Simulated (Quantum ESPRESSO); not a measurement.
# Magnetic state of Ba2FeReO6 from several starts

Wanted: the moments of Ba2FeReO6 and the energy of each order that was tried.

Program: Quantum ESPRESSO 7.5. Level of theory: PBEsol; plane waves with GBRV 1.5 PBEsol potentials, no spin-orbit coupling. Results are calculated unless marked as measured.

### Step 1. Starting point

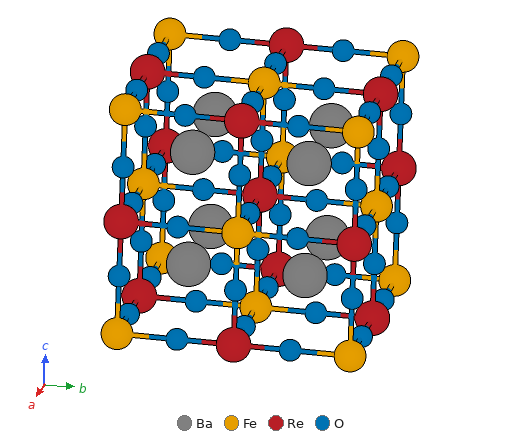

The starting structure, seen slightly off an axis (barium grey, iron orange, rhenium red, oxygen blue). This picture shows the conventional cell, with its axes. Some periodic images of atoms are drawn too.

Structure file:

```cif
data_structure
_symmetry_space_group_name_H-M 'P 1'
_symmetry_Int_Tables_number 1
_cell_length_a 5.7695
_cell_length_b 5.7695
_cell_length_c 5.7695
_cell_angle_alpha 60.000
_cell_angle_beta 60.000
_cell_angle_gamma 60.000
_cell_volume 135.80
loop_
_atom_site_label
_atom_site_type_symbol
_atom_site_fract_x
_atom_site_fract_y
_atom_site_fract_z
_atom_site_occupancy
Ba1 Ba 0.25000 0.25000 0.25000 1
Ba2 Ba 0.75000 0.75000 0.75000 1
Fe3 Fe 0.00000 0.00000 0.00000 1
Re4 Re 0.50000 0.50000 0.50000 1
O5 O 0.74314 0.25686 0.74314 1
O6 O 0.25686 0.74314 0.25686 1
O7 O 0.25686 0.74314 0.74314 1
O8 O 0.25686 0.25686 0.74314 1
O9 O 0.74314 0.25686 0.25686 1
O10 O 0.74314 0.74314 0.25686 1
```

The cell comes from Materials Project 2023-11-01, a database of computed structures, and need not be the stable phase.

### Step 2. Start 1: ferro ++

The signs are those of the starting moments on the seeded atoms, the atoms that are given a moment.

pw.in

```
&CONTROL
  calculation = 'scf'
  prefix = 'pwscf'
  outdir = './tmp'
  pseudo_dir = './pseudo'
  disk_io = 'nowf'
/
&SYSTEM
  ibrav = 0
  nat = 10
  ntyp = 4
  ecutwfc = 40
  ecutrho = 280
  nbnd = 60
  occupations = 'smearing'
  smearing = 'fd'
  degauss = 0.00367493
  nspin = 2
  starting_magnetization(1) = 0
  starting_magnetization(2) = 0.25
  starting_magnetization(3) = 0.1333
  starting_magnetization(4) = 0
/
&ELECTRONS
  conv_thr = 2d-08
  electron_maxstep = 150
  mixing_beta = 0.3
/
ATOMIC_SPECIES
Ba    137.3270 ba_pbesol_v1.uspp.F.UPF
Fe     55.8450 fe_pbesol_v1.5.uspp.F.UPF
Re    186.2070 re_pbesol_v1.2.uspp.F.UPF
O      15.9990 o_pbesol_v1.2.uspp.F.UPF
CELL_PARAMETERS angstrom
   0.0000000000    4.0796711311    4.0796711311
   4.0796711311    0.0000000000    4.0796711311
   4.0796711311    4.0796711311    0.0000000000
ATOMIC_POSITIONS crystal
Ba      0.2500000000    0.2500000000    0.2500000000
Ba      0.7500000000    0.7500000000    0.7500000000
Fe      0.0000000000    0.0000000000    0.0000000000
Re      0.5000000000    0.5000000000    0.5000000000
O       0.7431390000    0.2568610000    0.7431390000
O       0.2568610000    0.7431390000    0.2568610000
O       0.2568610000    0.7431390000    0.7431390000
O       0.2568610000    0.2568610000    0.7431390000
O       0.7431390000    0.2568610000    0.2568610000
O       0.7431390000    0.7431390000    0.2568610000
K_POINTS automatic
4 4 4 0 0 0
```

Run with:

```sh
OMP_NUM_THREADS=1 mpirun -n 4 pw.x -nk 4 -in pw.in > pw.out
```

Log:

```text
Program PWSCF v.7.5 starts

     Message from routine setup:
     using ibrav=0 with symmetry is DISCOURAGED, use correct ibrav instead

     K-points division:     npool     =       4
     Subspace diagonalization in iterative solution of the eigenvalue problem:

     G-vector sticks info
     --------------------
     sticks:   dense  smooth     PW     G-vecs:    dense   smooth      PW
     Sum        2287    1303    379                72377    31139    4909

     Using Slab Decomposition

     bravais-lattice index     =            0
     lattice parameter (alat)  =      10.9028  a.u.
     unit-cell volume          =     916.4358 (a.u.)^3
     number of atoms/cell      =           10
     number of atomic types    =            4
     number of electrons       =        87.00
     number of Kohn-Sham states=           60
     kinetic-energy cutoff     =      40.0000  Ry
     charge density cutoff     =     280.0000  Ry
     scf convergence threshold =      2.0E-08
     mixing beta               =       0.3000
     number of iterations used =            8  plain     mixing
     Exchange-correlation= SLA  PW   PSX  PSC
                           (   1   4  10   8   0   0   0)

     celldm(1)=  10.902824  celldm(2)=   0.000000  celldm(3)=   0.000000
     celldm(4)=   0.000000  celldm(5)=   0.000000  celldm(6)=   0.000000

     crystal axes: (cart. coord. in units of alat)
               a(1) = (   0.000000   0.707107   0.707107 )
               a(2) = (   0.707107   0.000000   0.707107 )
               a(3) = (   0.707107   0.707107   0.000000 )

     reciprocal axes: (cart. coord. in units 2 pi/alat)
               b(1) = ( -0.707107  0.707107  0.707107 )
               b(2) = (  0.707107 -0.707107  0.707107 )
               b(3) = (  0.707107  0.707107 -0.707107 )

     PseudoPot. # 1 for Ba read from file:
     ba_pbesol_v1.uspp.F.UPF
     Pseudo is Ultrasoft + core correction, Zval = 10.0
     Generated by new atomic code, or converted to UPF format
     Using radial grid of  907 points,  7 beta functions with:
                l(1) =   0
                l(2) =   0
                l(3) =   1
                l(4) =   1
                l(5) =   2
                l(6) =   2
                l(7) =   3
     Q(r) pseudized with  6 coefficients,  rinner =    1.700   1.700   1.700
                                                       1.700   1.700   1.700
                                                       1.700

     PseudoPot. # 2 for Fe read from file:
     fe_pbesol_v1.5.uspp.F.UPF
     Pseudo is Ultrasoft + core correction, Zval = 16.0
     Generated by new atomic code, or converted to UPF format
     Using radial grid of  861 points,  6 beta functions with:
                l(1) =   0
                l(2) =   0
                l(3) =   1
                l(4) =   1
                l(5) =   2
                l(6) =   2
     Q(r) pseudized with  8 coefficients,  rinner =    1.000   1.000   1.000
                                                       1.000   1.000

     PseudoPot. # 3 for Re read from file:
     re_pbesol_v1.2.uspp.F.UPF
     Pseudo is Ultrasoft + core correction, Zval = 15.0
     Generated by new atomic code, or converted to UPF format
     Using radial grid of  981 points,  8 beta functions with:
                l(1) =   0
                l(2) =   0
                l(3) =   1
                l(4) =   1
                l(5) =   2
                l(6) =   2
                l(7) =   3
                l(8) =   3
     Q(r) pseudized with  8 coefficients,  rinner =    1.150   1.150   1.150
                                                       1.150   1.150   1.150
                                                       1.150

     PseudoPot. # 4 for O  read from file:
     o_pbesol_v1.2.uspp.F.UPF
     Pseudo is Ultrasoft + core correction, Zval =  6.0
     Generated by new atomic code, or converted to UPF format
     Using radial grid of  737 points,  5 beta functions with:
                l(1) =   0
                l(2) =   0
                l(3) =   1
                l(4) =   1
                l(5) =   2
     Q(r) pseudized with  8 coefficients,  rinner =    0.900   0.900   0.900
                                                       0.900   0.900

     atomic species   valence    mass     pseudopotential
     Ba               10.00   137.32700     Ba( 1.00)
     Fe               16.00    55.84500     Fe( 1.00)
     Re               15.00   186.20700     Re( 1.00)
     O                 6.00    15.99900     O ( 1.00)

     Starting magnetic structure
     atomic species   magnetization
     Ba              0.000
     Fe              0.250
     Re              0.133
     O               0.000

     48 Sym. Ops., with inversion, found

   Cartesian axes

     site n.     atom                  positions (alat units)
         1        Ba     tau(   1) = (   0.3535534   0.3535534   0.3535534  )
         2        Ba     tau(   2) = (   1.0606602   1.0606602   1.0606602  )
         3        Fe     tau(   3) = (   0.0000000   0.0000000   0.0000000  )
         4        Re     tau(   4) = (   0.7071068   0.7071068   0.7071068  )
         5        O      tau(   5) = (   0.7071068   1.0509573   0.7071068  )
         6        O      tau(   6) = (   0.7071068   0.3632563   0.7071068  )
         7        O      tau(   7) = (   1.0509573   0.7071068   0.7071068  )
         8        O      tau(   8) = (   0.7071068   0.7071068   0.3632563  )
         9        O      tau(   9) = (   0.3632563   0.7071068   0.7071068  )
        10        O      tau(  10) = (   0.7071068   0.7071068   1.0509573  )

     number of k points=     8  Fermi-Dirac smearing, width (Ry)=  0.0037
                       cart. coord. in units 2pi/alat
        k(    1) = (   0.0000000   0.0000000   0.0000000), wk =   0.0156250
        k(    2) = (   0.1767767   0.1767767  -0.1767767), wk =   0.1250000
        k(    3) = (  -0.3535534  -0.3535534   0.3535534), wk =   0.0625000
        k(    4) = (   0.3535534   0.0000000   0.0000000), wk =   0.0937500
        k(    5) = (  -0.1767767  -0.5303301   0.5303301), wk =   0.3750000
        k(    6) = (   0.0000000  -0.3535534   0.3535534), wk =   0.1875000
        k(    7) = (  -0.7071068   0.0000000   0.0000000), wk =   0.0468750
        k(    8) = (  -0.7071068   0.3535534   0.0000000), wk =   0.0937500

     Dense  grid:    72377 G-vectors     FFT dimensions: (  60,  60,  60)

     Smooth grid:    31139 G-vectors     FFT dimensions: (  45,  45,  45)

     Check: negative core charge=   -0.000011
     Generating pointlists ...
     new r_m :   0.2063 (alat units)  2.2491 (a.u.) for type    1
     new r_m :   0.1498 (alat units)  1.6337 (a.u.) for type    2
     new r_m :   0.1418 (alat units)  1.5464 (a.u.) for type    3
     new r_m :   0.1418 (alat units)  1.5464 (a.u.) for type    4

     Initial potential from superposition of free atoms

     starting charge      85.4723, renormalised to      87.0000

     negative rho (up, down):  1.748E-01 1.565E-01
     Starting wfcs are   76 randomized atomic wfcs

     Self-consistent Calculation

     iteration #  1     ecut=    40.00 Ry     beta= 0.30
     Davidson diagonalization with overlap
     ethr =  1.00E-02,  avg # of iterations =  2.0

     negative rho (up, down):  1.761E-01 1.632E-01

     total energy              =    -773.10716183 Ry
     estimated scf accuracy    <       6.10580691 Ry

     total magnetization       =     3.00 Bohr mag/cell
     absolute magnetization    =     3.03 Bohr mag/cell

     iteration #  2     ecut=    40.00 Ry     beta= 0.30
     Davidson diagonalization with overlap
     ethr =  7.02E-03,  avg # of iterations =  2.3

     negative rho (up, down):  1.712E-01 1.603E-01

     total energy              =    -772.58464063 Ry
     estimated scf accuracy    <      32.30722081 Ry

     total magnetization       =     0.96 Bohr mag/cell
     absolute magnetization    =     1.07 Bohr mag/cell

     iteration #  3     ecut=    40.00 Ry     beta= 0.30
     Davidson diagonalization with overlap
     ethr =  7.02E-03,  avg # of iterations =  2.1

     negative rho (up, down):  1.686E-01 1.607E-01

     total energy              =    -774.89254669 Ry
     estimated scf accuracy    <       2.36938119 Ry

     total magnetization       =     2.92 Bohr mag/cell
     absolute magnetization    =     2.98 Bohr mag/cell

     [... further iterations left out ...]

     iteration # 16     ecut=    40.00 Ry     beta= 0.30
     Davidson diagonalization with overlap
     ethr =  2.39E-09,  avg # of iterations =  2.0

     negative rho (up, down):  1.706E-01 1.537E-01

     total energy              =    -775.01058919 Ry
     estimated scf accuracy    <       0.00000091 Ry

     total magnetization       =     3.00 Bohr mag/cell
     absolute magnetization    =     5.09 Bohr mag/cell

     iteration # 17     ecut=    40.00 Ry     beta= 0.30
     Davidson diagonalization with overlap
     ethr =  1.05E-09,  avg # of iterations =  1.0

     negative rho (up, down):  1.705E-01 1.538E-01

     total energy              =    -775.01058943 Ry
     estimated scf accuracy    <       0.00000025 Ry

     total magnetization       =     3.00 Bohr mag/cell
     absolute magnetization    =     5.08 Bohr mag/cell

     iteration # 18     ecut=    40.00 Ry     beta= 0.30
     Davidson diagonalization with overlap
     ethr =  2.82E-10,  avg # of iterations =  2.8

     negative rho (up, down):  1.706E-01 1.538E-01

     total energy              =    -775.01058984 Ry
     estimated scf accuracy    <       0.00000003 Ry

     total magnetization       =     3.00 Bohr mag/cell
     absolute magnetization    =     5.08 Bohr mag/cell

     iteration # 19     ecut=    40.00 Ry     beta= 0.30
     Davidson diagonalization with overlap
     ethr =  3.23E-11,  avg # of iterations =  2.5

     negative rho (up, down):  1.705E-01 1.538E-01

     Magnetic moment per site  (integrated on atomic sphere of radius R)
     atom   1 (R=0.206)  charge=  6.9660  magn= -0.0087
     atom   2 (R=0.206)  charge=  6.9660  magn= -0.0087
     atom   3 (R=0.150)  charge= 13.3258  magn=  3.5334
     atom   4 (R=0.142)  charge=  9.5224  magn= -0.5442
     atom   5 (R=0.142)  charge=  5.4113  magn=  0.0395
     atom   6 (R=0.142)  charge=  5.4113  magn=  0.0395
     atom   7 (R=0.142)  charge=  5.4113  magn=  0.0395
     atom   8 (R=0.142)  charge=  5.4113  magn=  0.0395
     atom   9 (R=0.142)  charge=  5.4113  magn=  0.0395
     atom  10 (R=0.142)  charge=  5.4113  magn=  0.0395

     End of self-consistent calculation

     [... lines left out ...]
     the Fermi energy is    12.3869 ev

!    total energy              =    -775.01058988 Ry
     estimated scf accuracy    <          4.0E-09 Ry
     smearing contrib. (-TS)   =      -0.00105663 Ry
     internal energy E=F+TS    =    -775.00953325 Ry

     The total energy is F=E-TS. E is the sum of the following terms:
     one-electron contribution =    -299.48838285 Ry
     hartree contribution      =     199.19439655 Ry
     xc contribution           =    -179.53691642 Ry
     ewald contribution        =    -495.17863053 Ry

     total magnetization       =     3.00 Bohr mag/cell
     absolute magnetization    =     5.08 Bohr mag/cell

     convergence has been achieved in  19 iterations

=------------------------------------------------------------------------------=
   JOB DONE.
=------------------------------------------------------------------------------=
```

Wall time 53 s (4 MPI ranks of Intel Xeon Platinum 8488C (Sapphire Rapids), shared host); peak memory 1.3 GiB; 3.5 min of CPU time.

Spin moment in the atom's sphere by atom:

| atom | spin moment in the atom's sphere (μB) |
| --- | --- |
| Ba1 | -0.01 |
| Ba2 | -0.01 |
| Fe3 | 3.53 |
| Re4 | -0.54 |
| O5 | 0.04 |
| O6 | 0.04 |
| O7 | 0.04 |
| O8 | 0.04 |
| O9 | 0.04 |
| O10 | 0.04 |

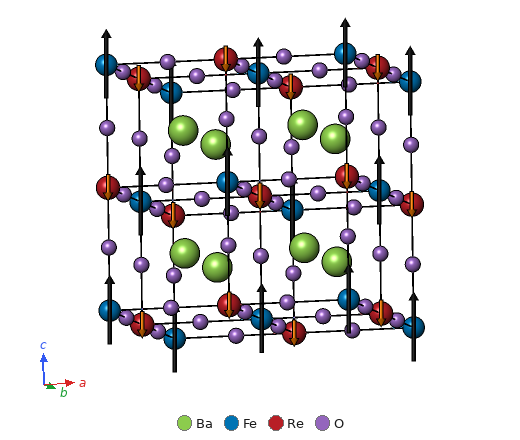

Spin moment in the atom's sphere as arrows, the longest 3.53 μB. Up and down stand for the sign. Arrows give size and sign along the axis of quantisation, drawn up and down the page. Each arrow also spans its atom, so small moments look longer than they are. The two directions have two colours. Some periodic images of atoms are drawn too.

Read from the output:

- smearing term TS: 0.01438 eV
- magnetization: 3.002 μB
- absolute magnetization: 5.082 μB
- final state: ferrimagnetic

The typed signs were not kept.

(Continued in part 2 of 2.)

[Logs and program files are shortened in this print: banners, set-up blocks, solver, clock and traceback lines can be left out without a mark of their own.]

[Logs are printed without paths, hosts, clocks, repeated set-up lines and the standing remarks that a program may print on its own settings, such as how far it seeks lower states.]

[Hosts, paths, dates, database ids (printed as entryN), source tags and the programs' standing remarks are cut or masked in the printed files.]

[Where a cell is said to come from a database of computed structures, the database is the Materials Project.]
